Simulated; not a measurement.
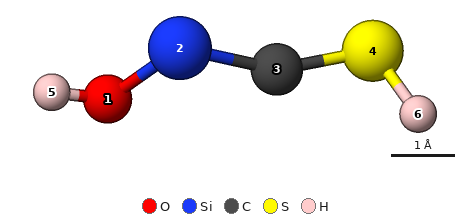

*The input geometry (ball-and-stick view, seen at a tilt; atoms are numbered from 1 in the order of the input).*

Bond lengths as drawn: C–S 1.59 Å, C–Si 1.75 Å, H–O 0.96 Å, H–S 1.38 Å and O–Si 1.66 Å.

**Single-point calculation of CH2OSSi**

System: CH2OSSi, SMILES O[Si]#CS.
Method: RKS B3LYP-D4/def2-TZVPP.

The geometry is a minimum found at another level. The geometry comes from this level: PBE0-D4/def2-TZVP.

The input:
```yaml
crystal:
  periodic: [false, false, false]
  atoms:
    - {symbol: O, position_ang: [0.077162, -0.347145, -2.024923]}
    - {symbol: Si, position_ang: [0.955084, -0.330159, -0.612333]}
    - {symbol: C, position_ang: [-0.184180, -0.016353, 0.674213]}
    - {symbol: S, position_ang: [-0.712743, -0.064437, 2.175925]}
    - {symbol: H, position_ang: [0.624837, -0.490799, -2.799135]}
    - {symbol: H, position_ang: [-0.760150, 1.248913, 2.586243]}
basis:
  gaussian: {orbitals: def2-TZVPP}
hamiltonian: {xc: {name: B3LYP}, dispersion: d4}
```

Run on 2 threads of Arm Neoverse V2, 23 GiB of memory available, shared host.

Command:
```bash
dft run in.yaml --threads 2 --pin off --events-out ev --progress --plain --max-ram 4352MiB
```

What the program printed:
```
Functional definition: B3LYP
  name "B3LYP"
  cite "Stephens, Devlin, Chabalowski & Frisch, J. Phys. Chem. 98, 11623 (1994) doi:10.1021/j100096a001"
  cite "Becke, Phys. Rev. A 38, 3098 (1988) doi:10.1103/PhysRevA.38.3098"
  cite "Lee, Yang & Parr, Phys. Rev. B 37, 785 (1988) doi:10.1103/PhysRevB.37.785"
  cite "Vosko, Wilk & Nusair, Can. J. Phys. 58, 1200 (1980) doi:10.1139/p80-159"
  parameter a0 = 0.2
  parameter ax = 0.72
  parameter ac = 0.81
  exchange = (1 - a0 - ax)*slater_x + ax*b88_x + a0*exact_x
  correlation = (1 - ac)*vwn_rpa_c + ac*lyp_c
1036 factors; their error is unknown
mean field evaluation 1: about -21817.8602 eV, gradient 7.9e1 eV
mean field evaluation 2: about -21761.1989 eV, gradient 1.6e2 eV
mean field evaluation 4: about -21828.1456 eV, gradient 2.7e1 eV
mean field evaluation 8: about -21830.5013 eV, gradient 2.3e-1 eV
mean field evaluation 16: about -21830.5229 eV, gradient 1.3e-4 eV
mean field -21830.52289421 eV, -802.2569191023 hartree, gradient 2.4e-5 eV, S^2 0.000000; 0 other end points of the search recorded, 0 dependent functions left out
reference -21830.52313144 eV, -802.2569278205 hartree; 23, 23 occupied and 151, 151 virtual orbitals, 1036 factors
Total energy: -21830.75876629 eV, -802.2655872415 hartree
```

Key numbers:

- outcome: converged
- total energy: −21830.7588 eV
- mean-field energy: −21830.5231 eV
- dispersion energy: −0.2356 eV
- SCF solution under orbital rotations: stable
- wall time: 2.6 s (CPU time 5 s)
- peak memory: 0.35 GiB
